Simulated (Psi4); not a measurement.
# M06-2X/aug-pcseg-3 (density fitting, sweep point 4) run of OCS (carbonyl sulfide)

What is the vertical ionisation energy of OCS (carbonyl sulfide) at M06-2X/aug-pcseg-3 (density fitting, sweep point 4)? 

Program for the calculation: Psi4 1.11.

**Experimental background.**

Microwave absorption spectroscopy gives ground-state bond lengths of $116 \pm 2$ pm for O–C and $156 \pm 3$ pm for C–S, quoted from earlier work [4]. These margins are unusually wide for microwave work on so small a molecule.

Laser-induced electron diffraction images the molecule within femtoseconds of ionization. For a cold beam of nearly pure ground-state OCS, a fit of scattering theory to the data gives $115 \pm 3$ pm for O–C and $155 \pm 4$ pm for C–S [4]. Both agree with the microwave values within the uncertainties. Freeing the O–S distance in the fit gives 270 pm, which the source takes as a linear molecule without sign of stretching [4].

Infrared spectroscopy of ices gives band positions for OCS in condensed surroundings. The C–O stretch lies at $2049\ \mathrm{cm^{-1}}$ in solid OCS on compact amorphous solid water at 10 K [2], and near $2040\ \mathrm{cm^{-1}}$ for OCS formed in irradiated CO:H$_2$S ice at 6 and 25 K [3]. In irradiated $^{13}$C$^{18}$O:CS$_2$ ice at 7 K, $^{18}$O$^{13}$CS is clearly identified at $1955\ \mathrm{cm^{-1}}$, whereas the $^{18}$OCS feature at $2009\ \mathrm{cm^{-1}}$ overlaps with C$_3$S$_2$ bands [3]. A band at $860\ \mathrm{cm^{-1}}$, seen when OCS and H atoms are codeposited on the water ice at 10 K, is assigned to the C–S stretch [2]. A harmonic calculation on the free molecule should place the C–O stretch higher, because anharmonicity lowers the fundamental by roughly $30\ \mathrm{cm^{-1}}$ and the ice lowers it further.

Infrared measurements in liquid argon give complexation enthalpies, from which energies for the isolated tetrel-bonded complexes are derived with large computed solvation, thermal and zero-point corrections: $-14.1 \pm 0.9$ kJ/mol with trimethylamine and $-13.6 \pm 1.2$ kJ/mol with dimethyl ether [1]. The difference lies within the uncertainties.

The experimental dipole moment, quoted from earlier work, is 0.715 D, described as pointing from O to S [1].

Sources

[1] "A Combined Experimental/Quantum-Chemical Study of Tetrel, Pnictogen, and Chalcogen Bonds of Linear Triatomic Molecules" (2021, doi:10.3390/molecules26226767)
[2] "Successive H-atom addition to solid OCS on compact amorphous solid water" (2021, arXiv:2109.02296)
[3] "Ice origins of OCS and chemistry of CS2-bearing ice mantles" (2024, arXiv:2410.07736)
[4] "Atomic-resolution imaging of carbonyl sulfide by laser-induced electron diffraction" (2019, arXiv:1905.03541)

The runs below aren't set against these values.

### 1 The structure to begin with

OCS: 3 atoms, total charge 0, spin state singlet. As SMILES, `O=C=S`. The shape is that of a PBE0-D4/def2-TZVP optimisation.

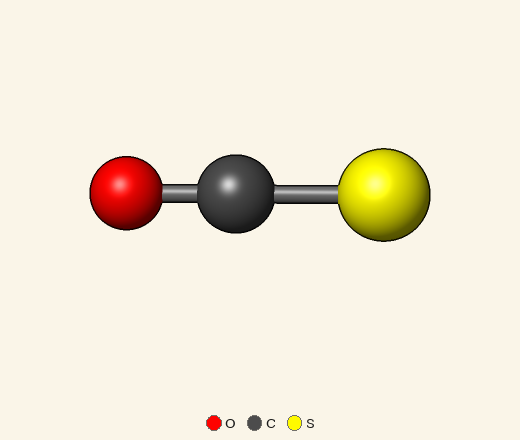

Viewed from a chosen angle; oxygen red, carbon dark grey, sulfur yellow.

### 2 The energy at M06-2X/aug-pcseg-3 (density fitting, sweep point 4)

input.in

```
memory 1.6 GB

molecule {
  0 1
  O      0.921990     0.684410     0.582150
  C      0.096740     0.071800     0.061080
  S     -1.018720    -0.756210    -0.643230
  symmetry c1
}

set {
  basis                aug-pcseg-3
  reference            rks
  puream               true
  scf_type             df
  dft_radial_points    99
  dft_spherical_points 590
}

energy_value, wavefunction = energy('m06-2x', return_wfn=True)
print_variables()
```

Command:

```
$ psi4 -i input.in -o input.out -n 1
```

input.out:

```text
[...]
  Running in c1 symmetry.
[...]
  Nuclear repulsion =   79.654995893813862
[...]
  Multiplicity = 1
[...]
  Nalpha       = 15
  Nbeta        = 15
[...]
    Number of basis functions: 259
[...]
   @DF-RKS iter   1:  -511.46804375732125   -3.52123e-01   1.93550e-03 DIIS/ADIIS
[...]
   @DF-RKS iter   8:  -511.55952684987079   -3.51870e-07   3.39187e-07 DIIS
[...]
    Orbital Energies [Eh]
    ---------------------
    Doubly Occupied:
       1A    -89.918138     2A    -19.715764     3A    -10.710298
       4A     -8.292588     5A     -6.213515     6A     -6.209738
       7A     -6.209738     8A     -1.273063     9A     -0.915422
      10A     -0.645864    11A     -0.564911    12A     -0.564911
      13A     -0.540760    14A     -0.361272    15A     -0.361272
[...]
  @DF-RKS Final Energy:  -511.55952684987079
   => Energetics <=
    Nuclear Repulsion Energy =             79.6549958938138616
    One-Electron Energy =                -862.0337462394295471
    Two-Electron Energy =                 289.7024751299979357
    DFT Exchange-Correlation Energy =     -18.8832516342530674
    Empirical Dispersion Energy =           0.0000000000000000
    VV10 Nonlocal Energy =                  0.0000000000000000
    Total Energy =                       -511.5595268498707924
[...]
 Multipole Moments:
 ------------------------------------------------------------------------------------
     Multipole            Electronic (a.u.)      Nuclear  (a.u.)        Total (a.u.)
 ------------------------------------------------------------------------------------
 L = 1.  Multiply by 2.5417464519 to convert [e a0] to [Debye]
 Dipole X            :         -0.0000002            0.0000003            0.0000000
 Dipole Y            :          0.0000001           -0.0000001           -0.0000000
 Dipole Z            :         -0.3009252           -0.0192484           -0.3201737
 Magnitude           :                                                    0.3201737
[...]
```

It took 30 s on 1 thread of Intel Xeon 6975P-C (Granite Rapids), shared host; peak memory 1.4 GiB.

### 3 The doublet cation

cos.dat

```
memory 1.6 GB

molecule {
  1 2
  O      0.921990     0.684410     0.582150
  C      0.096740     0.071800     0.061080
  S     -1.018720    -0.756210    -0.643230
  symmetry c1
}

set basis aug-pcseg-3
set reference uks
set puream true
set scf_type df
set dft_radial_points 99
set dft_spherical_points 590
set maxiter 100

e_tot, wfn = energy("m06-2x", return_wfn=True)
print_variables()
```

Command:

```
$ psi4 cos.dat cos.out -n 1
```

cos.out:

```text
[...]
  Running in c1 symmetry.
[...]
  Nuclear repulsion =   79.654995893813862
[...]
  Multiplicity = 2
[...]
  Nalpha       = 15
  Nbeta        = 14
[...]
    Number of basis functions: 259
[...]
   @DF-UKS iter   1:  -511.05519811067342    6.07222e-02   1.68277e-03 ADIIS/DIIS
[...]
   @DF-UKS iter   9:  -511.14145123381462   -7.63143e-07   8.15043e-07 DIIS
[...]
   @S^2 Observed:                7.647447727E-01
[...]
    Orbital Energies [Eh]
    ---------------------
    Alpha Occupied:
       1A    -90.279892     2A    -20.030812     3A    -11.000439
       4A     -8.646470     5A     -6.575863     6A     -6.565355
       7A     -6.560669     8A     -1.567377     9A     -1.248701
      10A     -0.933528    11A     -0.861400    12A     -0.851872
      13A     -0.848931    14A     -0.699184    15A     -0.669338
    Alpha Virtual:
      16A     -0.287398    17A     -0.274681    18A     -0.197595
      19A     -0.170036    20A     -0.119067    21A     -0.115873
      22A     -0.114925    23A     -0.091717    24A     -0.091697
      25A     -0.075586    26A     -0.074604    27A     -0.072340
[...]
  @DF-UKS Final Energy:  -511.14145123381462
   => Energetics <=
    Nuclear Repulsion Energy =             79.6549958938138616
    One-Electron Energy =                -852.5404590410711307
    Two-Electron Energy =                 280.4502650879919656
    DFT Exchange-Correlation Energy =     -18.7062531745493281
    Empirical Dispersion Energy =           0.0000000000000000
    VV10 Nonlocal Energy =                  0.0000000000000000
    Total Energy =                       -511.1414512338146210
  UHF NO Occupations:
  HONO-2 :   13  A 1.9989762
  HONO-1 :   14  A 1.9942209
[...]
 Multipole Moments:
 ------------------------------------------------------------------------------------
     Multipole            Electronic (a.u.)      Nuclear  (a.u.)        Total (a.u.)
 ------------------------------------------------------------------------------------
 L = 1.  Multiply by 2.5417464519 to convert [e a0] to [Debye]
 Dipole X            :          0.0000031            0.0000003            0.0000033
 Dipole Y            :         -0.0000005           -0.0000001           -0.0000006
 Dipole Z            :         -0.7309744           -0.0192484           -0.7502229
 Magnitude           :                                                    0.7502229
[...]
```

It took 56 s on 1 thread of Intel Xeon 6975P-C (Granite Rapids), shared host; peak memory 1.4 GiB.

### 4 Results

Level: M06-2X/aug-pcseg-3 (density fitting, sweep point 4).

| quantity | value |
| --- | --- |
| singlet OCS: total energy | -511.55953 Eh |
| singlet OCS: dipole moment | 0.81 D |
| singlet OCS: HOMO energy | -9.83 eV |
| singlet OCS: LUMO energy | -0.11 eV |
| singlet OCS: HOMO–LUMO gap | 9.72 eV |
| doublet cation: total energy | -511.14145 Eh |
| doublet cation: HOMO energy (highest over α and β) | -17.73 eV |
| doublet cation: LUMO energy (lowest over α and β) | -12.78 eV |
| doublet cation: ⟨S²⟩ | 0.765 |
| vertical ionisation energy (to the doublet cation) | 11.376 eV |

In words: Removing an electron at fixed nuclei costs 11.38 eV (262 kcal/mol). −ε(HOMO) before ionisation, 9.83 eV, is 1.55 eV below this ionisation energy.
